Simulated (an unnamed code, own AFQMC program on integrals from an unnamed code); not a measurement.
# CHO (doublet): quantum Monte Carlo beside coupled cluster as a free ligand, def2-TZVP, part 2 of 2

unnamed code, Gaussian basis, and an in-house AFQMC program on its integrals; all values are calculated; def2-TZVP, frozen cores.

## 9. CCSDT(Q) on UHF

in.yaml reads:

```yaml
crystal:
  periodic: [false, false, false]
  atoms:
    - {symbol: C, position_ang: [0.693498, -0.442039, 0.309028]}
    - {symbol: O, position_ang: [1.195982, -1.341599, -0.249805]}
    - {symbol: H, position_ang: [1.031280, -0.033192, 1.312538]}
basis:
  gaussian: {orbitals: def2-TZVP}
magnetization: {spin_polarized: true, initial_magnetization: 1}
correlation: {method: ccsdt_q, electrons: outside_noble_gas}
```

The run is started by

```bash
dft run in.yaml --threads 1 --pin off --events-out ev --progress --plain --max-ram 16896MiB --backend cuda --devices 0, --max-vram 18GiB
```

Output:

```text
Functional definition: HF
  name "HF"
  cite "Fock, Z. Phys. 61, 126 (1930) doi:10.1007/BF01340294"
  parent pbe
  exchange = exact_x
  correlation = 0
868 factors; integrals over basis functions are off by at most 2.3e-7 eV
mean field evaluation 1: about -3081.3038 eV, gradient 2.0e1 eV
mean field evaluation 2: about -3081.3059 eV, gradient 2.0e1 eV
mean field evaluation 4: about -3082.9304 eV, gradient 2.2e0 eV
mean field evaluation 8: about -3082.9876 eV, gradient 4.8e-2 eV
mean field evaluation 16: about -3082.9278 eV, gradient 2.2e0 eV
mean field evaluation 32: about -3080.3709 eV, gradient 1.5e0 eV
mean field -3082.98766377 eV, -113.2977069193 hartree, gradient 2.3e-6 eV, S^2 0.765454; 0 other end points of the search recorded, 0 dependent functions left out
2 core orbitals not correlated: weight in the atoms' cores, before any rotation towards them, 1.000 or more for the frozen orbitals, at most 0.000 for the correlated occupied ones
reference -3082.98766377 eV, -113.2977069193 hartree; 6, 5 occupied and 60, 61 virtual orbitals, 868 factors
second order -9.88302897 eV of doubles, -0.00000000 eV of singles
cycle   1  -9.67448311 eV  change    2.1e-1 eV  update   1.1e-1
cycle   2  -10.22364509 eV  change   -5.5e-1 eV  update   6.2e-2
cycle   3  -10.59748800 eV  change   -3.7e-1 eV  update   2.5e-2
cycle   4  -10.57520449 eV  change    2.2e-2 eV  update   9.1e-3
cycle   5  -10.54662928 eV  change    2.9e-2 eV  update   5.0e-3
cycle   6  -10.55118770 eV  change   -4.6e-3 eV  update   2.2e-3
cycle   7  -10.55904412 eV  change   -7.9e-3 eV  update   1.2e-3
cycle   8  -10.55746031 eV  change    1.6e-3 eV  update   4.8e-4
cycle   9  -10.55642386 eV  change    1.0e-3 eV  update   2.5e-4
cycle  10  -10.55685277 eV  change   -4.3e-4 eV  update   1.2e-4
cycle  11  -10.55671375 eV  change    1.4e-4 eV  update   7.1e-5
cycle  12  -10.55664431 eV  change    6.9e-5 eV  update   4.6e-5
cycle  13  -10.55673718 eV  change   -9.3e-5 eV  update   2.4e-5
cycle  14  -10.55671574 eV  change    2.1e-5 eV  update   1.0e-5
cycle  15  -10.55671256 eV  change    3.2e-6 eV  update   5.5e-6
cycle  16  -10.55672049 eV  change   -7.9e-6 eV  update   2.7e-6
cycle  17  -10.55672242 eV  change   -1.9e-6 eV  update   1.3e-6
cycle  18  -10.55672294 eV  change   -5.3e-7 eV  update   6.6e-7
perturbative correction -0.03061156 eV, -0.0011249541 hartree
Total energy: -3093.57499827 eV, -113.6867842861 hartree
```

It took 6 s on 1 × NVIDIA H100 80GB HBM3 with 1 thread of AMD EPYC 7R13 (Zen 3), shared host.

From the report: ⟨S²⟩ of the determinant 0.765 (pure doublet: 0.75); correlation -10.5873 eV; T1 0.022; largest double amplitude 0.09.

## 10. Phaseless AFQMC, CISD trial on UHF

It reads the integrals that the CCSD(T) run on this determinant wrote.

The run is started by

```bash
afqmc ham --method phaseless --trial cisd --walkers 3700 --populations 20 --least-time 60 --time-step 0.005 --steps-per-block 50 --equilibration-blocks 28 --max-blocks 4000 --target-error 0.00012 --factor-cut 1e-05 --start spin_pure --seed 1312 --release-times 0.24,0.5,1,1.5 --release-step 0.02 --release-every 3 --taylor-order 6
```

Output:

```text
orbitals 66  electrons 6 5  factors 455 of 455
reference energy -113.29770680 Eh
CCSD correlation -0.37092654 Eh in 12 cycles, weight of the determinant in the CISD state 0.8878
energy of the start -113.667728 Eh
 block  time / (1/Eh)  mean weight  energy / Eh
     1     0.250  1.0000  -113.667938
     2     0.500  0.9999  -113.674267
     3     0.750  0.9996  -113.679621
     4     1.000  0.9997  -113.682395
     5     1.250  1.0002  -113.682978
     6     1.500  1.0004  -113.683904
     7     1.750  1.0000  -113.685930
     8     2.000  0.9999  -113.685426
     9     2.250  0.9999  -113.685922
    10     2.500  1.0010  -113.685036
    13     3.250  0.9997  -113.685426
    16     4.000  1.0001  -113.686512
    19     4.750  0.9998  -113.688593
    22     5.500  1.0003  -113.686920
    25     6.250  1.0003  -113.684737
    28     7.000  0.9995  -113.685700
    31     7.750  0.9998  -113.687554
    34     8.500  0.9998  -113.685930
    37     9.250  0.9996  -113.684640
    40    10.000  0.9995  -113.686445
    43    10.750  1.0001  -113.687710
    46    11.500  1.0000  -113.684890
    49    12.250  0.9996  -113.686714
    52    13.000  0.9998  -113.688334
    55    13.750  1.0003  -113.684900
    58    14.500  1.0000  -113.683237
    61    15.250  1.0001  -113.685373
    64    16.000  1.0003  -113.686260
    67    16.750  1.0005  -113.687457
    70    17.500  0.9999  -113.684319
    73    18.250  1.0005  -113.684911
    76    19.000  0.9997  -113.685899
    79    19.750  1.0004  -113.687582
    82    20.500  1.0002  -113.686696
    85    21.250  1.0001  -113.685434
    88    22.000  1.0002  -113.686572
    91    22.750  1.0000  -113.684569
    94    23.500  1.0000  -113.684882
    97    24.250  1.0003  -113.686105
   100    25.000  1.0000  -113.687574
   103    25.750  1.0004  -113.685788
   106    26.500  1.0002  -113.684188
   109    27.250  0.9999  -113.685000
   112    28.000  1.0002  -113.685046
   115    28.750  1.0000  -113.685413
   118    29.500  0.9995  -113.685780
   121    30.250  0.9998  -113.683385
   124    31.000  1.0006  -113.685018
   127    31.750  0.9998  -113.683981
   130    32.500  0.9998  -113.685520
   133    33.250  0.9999  -113.689281
   136    34.000  1.0003  -113.686617
   139    34.750  1.0003  -113.686213
error from the spread of 20 populations
released: time / (1/Eh)  energy / Eh  error  mean overlap
  0.24  -113.685947  0.000116  0.9986
  0.50  -113.686280  0.000100  0.9965
  1.00  -113.686236  0.000201  0.9930
  1.50  -113.686216  0.000144  0.9904
energy -113.685870 +/- 0.000204 Eh
```

Hardware: 1 × NVIDIA H100 80GB HBM3 with 2 threads of AMD EPYC 7R13 (Zen 3), shared host.

Energy -3093.5501 ± 0.0056 eV. Caveats: constraint bias not in the error; error above the target.

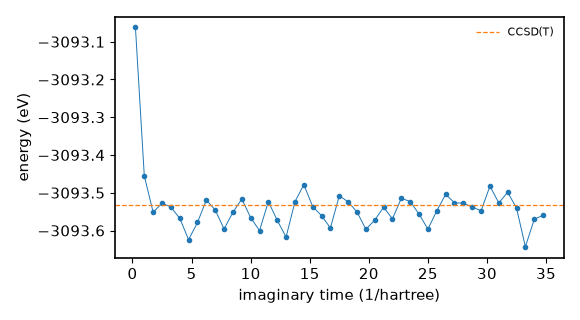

Block energies along the walk.

## 11. Phaseless AFQMC, single-determinant trial on UHF

It reads the integrals that the CCSD(T) run on this determinant wrote.

The run is started by

```bash
afqmc ham --method phaseless --trial hf --walkers 3700 --populations 20 --least-time 40 --time-step 0.005 --steps-per-block 20 --equilibration-blocks 112 --max-blocks 4000 --target-error 0.0006 --factor-cut 1e-05 --start spin_pure --seed 7309 --taylor-order 6
```

Output:

```text
orbitals 66  electrons 6 5  factors 455 of 455
reference energy -113.29770680 Eh
CCSD correlation -0.37092654 Eh in 12 cycles, weight of the determinant in the CISD state 0.8878
energy of the start -113.298072 Eh
 block  time / (1/Eh)  mean weight  energy / Eh
     1     0.100  1.0031  -113.430331
     2     0.200  1.0028  -113.504988
     3     0.300  1.0033  -113.556879
     4     0.400  1.0028  -113.586646
     5     0.500  1.0021  -113.611863
     6     0.600  1.0014  -113.629580
     7     0.700  1.0016  -113.645560
     8     0.800  1.0014  -113.653293
     9     0.900  1.0004  -113.658172
    10     1.000  1.0008  -113.664243
    17     1.700  1.0000  -113.690619
    25     2.500  1.0004  -113.675762
    33     3.300  1.0001  -113.682293
    41     4.100  1.0005  -113.685034
    49     4.900  1.0004  -113.684504
    57     5.700  1.0000  -113.704645
    65     6.500  0.9996  -113.690036
    73     7.300  0.9998  -113.686067
    81     8.100  1.0005  -113.691228
    89     8.900  1.0001  -113.689181
    97     9.700  1.0003  -113.681998
   105    10.500  0.9999  -113.687087
   113    11.300  0.9999  -113.689015
   121    12.100  1.0000  -113.679909
   129    12.900  1.0000  -113.695936
   137    13.700  0.9995  -113.690713
   145    14.500  1.0000  -113.690576
   153    15.300  1.0004  -113.691861
   161    16.100  0.9998  -113.682478
   169    16.900  1.0003  -113.688724
   177    17.700  1.0002  -113.687544
   185    18.500  1.0005  -113.694344
   193    19.300  1.0000  -113.683543
   201    20.100  1.0003  -113.680745
   209    20.900  0.9998  -113.681995
   217    21.700  1.0000  -113.693925
   225    22.500  0.9994  -113.688711
   233    23.300  0.9999  -113.689906
   241    24.100  1.0000  -113.680875
   249    24.900  1.0006  -113.682578
   257    25.700  1.0000  -113.681655
   265    26.500  0.9990  -113.676923
   273    27.300  1.0000  -113.684399
   281    28.100  0.9994  -113.680920
   289    28.900  1.0004  -113.690163
   297    29.700  1.0003  -113.686585
   305    30.500  1.0004  -113.686616
   313    31.300  0.9997  -113.682828
   321    32.100  1.0003  -113.681927
   329    32.900  1.0003  -113.692554
   337    33.700  1.0001  -113.695536
   345    34.500  1.0001  -113.686640
   353    35.300  1.0002  -113.683966
error from the spread of 20 populations
energy -113.686060 +/- 0.000940 Eh
```

Energy -3093.5553 ± 0.0256 eV. Caveats: constraint bias not in the error; error above the target.

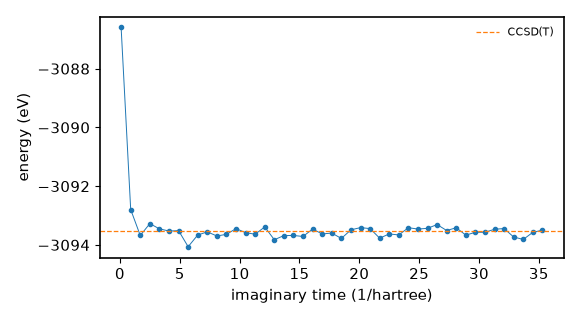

Block energies along the walk.

## 12. Free-projection AFQMC, CISD trial on UHF

It reads the integrals that the CCSD(T) run on this determinant wrote.

The run is started by

```bash
afqmc ham --method free --trial cisd --walkers 3700 --time-step 0.03 --max-blocks 4000 --target-error 0.00024 --factor-cut 1e-05 --seed 7622 --times 0,0.21,0.42,0.81,1.2,1.8,2.4,3 --taylor-order 8
```

Output:

```text
orbitals 66  electrons 6 5  factors 455 of 455
reference energy -113.29770680 Eh
CCSD correlation -0.37092654 Eh in 12 cycles, weight of the determinant in the CISD state 0.8878
repeat  energy at the last time / Eh  error
    10  -113.687519  0.000596
    20  -113.686721  0.000416
    30  -113.686396  0.000322
time / (1/Eh)  energy / Eh  error  mean overlap
  0.00  -113.668629  0.000067  1.1263
  0.21  -113.679831  0.000076  1.1239
  0.42  -113.682881  0.000088  1.1259
  0.81  -113.685005  0.000122  1.1243
  1.20  -113.685709  0.000144  1.1281
  1.80  -113.686425  0.000177  1.1282
  2.40  -113.686470  0.000178  1.1292
  3.00  -113.686396  0.000322  1.1306
energy -113.686396 +/- 0.000322 Eh
```

Energy -3093.5644 ± 0.0088 eV. Caveats: remainder of the start not in the error.

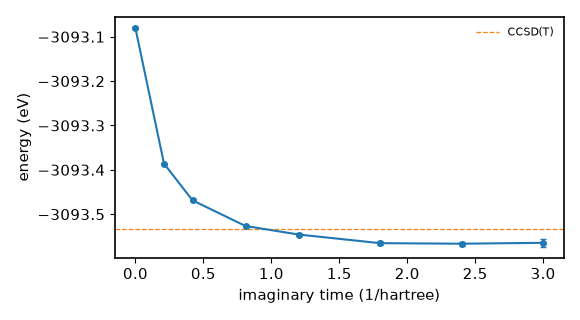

Energy against projection time, with error bars.

## 13. AFQMC on the ladder

On the UHF determinant, counted from CCSDT(Q) (a yardstick, not exact):

```tsv
level	energy (eV)	from CCSDT(Q) (kcal/mol)	statistical error (kcal/mol)
HF	-3082.9877	+244.15	
MP2	-3092.8707	+16.24	
CCSD	-3093.0811	+11.39	
CCSD(T)	-3093.5326	+0.98	
CCSDT(Q)	-3093.5750	0.00	
Phaseless AFQMC, CISD trial, step 0.005, 3700 walkers	-3093.5501	+0.57	0.13
Phaseless AFQMC, single-determinant trial, step 0.005, 3700 walkers	-3093.5553	+0.45	0.59
Free-projection AFQMC, CISD trial, step 0.03, 3700 walkers	-3093.5644	+0.24	0.20
```

The functionals' totals stand on their own zeros and serve differences with other points: PBE -3095.982 eV; r2SCAN -3097.773 eV; PBE0 -3095.879 eV; B3LYP -3099.487 eV; wB97M-V -3098.380 eV; B2PLYP -3097.229 eV.

## 14. Summary of results

The summary covers parts 1 to 2.

```
                                                      quantity                  value
                                  CCSD(T) on UHF from CCSDT(Q)         +0.98 kcal/mol
              Phaseless AFQMC, CISD trial on UHF from CCSDT(Q)  +0.57 ± 0.13 kcal/mol
Phaseless AFQMC, single-determinant trial on UHF from CCSDT(Q)  +0.45 ± 0.59 kcal/mol
        Free-projection AFQMC, CISD trial on UHF from CCSDT(Q)  +0.24 ± 0.20 kcal/mol
```

In words: On UHF the phaseless walk with the CISD trial lies +0.57 kcal/mol from CCSDT(Q), 4 times its error bar. Free projection has no constraint; at the last time it gives +0.24 ± 0.20 kcal/mol, and from a start that isn't spin pure other spins can mix in. Error bars are statistical and leave out the constraint, the time step and what remains of the start.
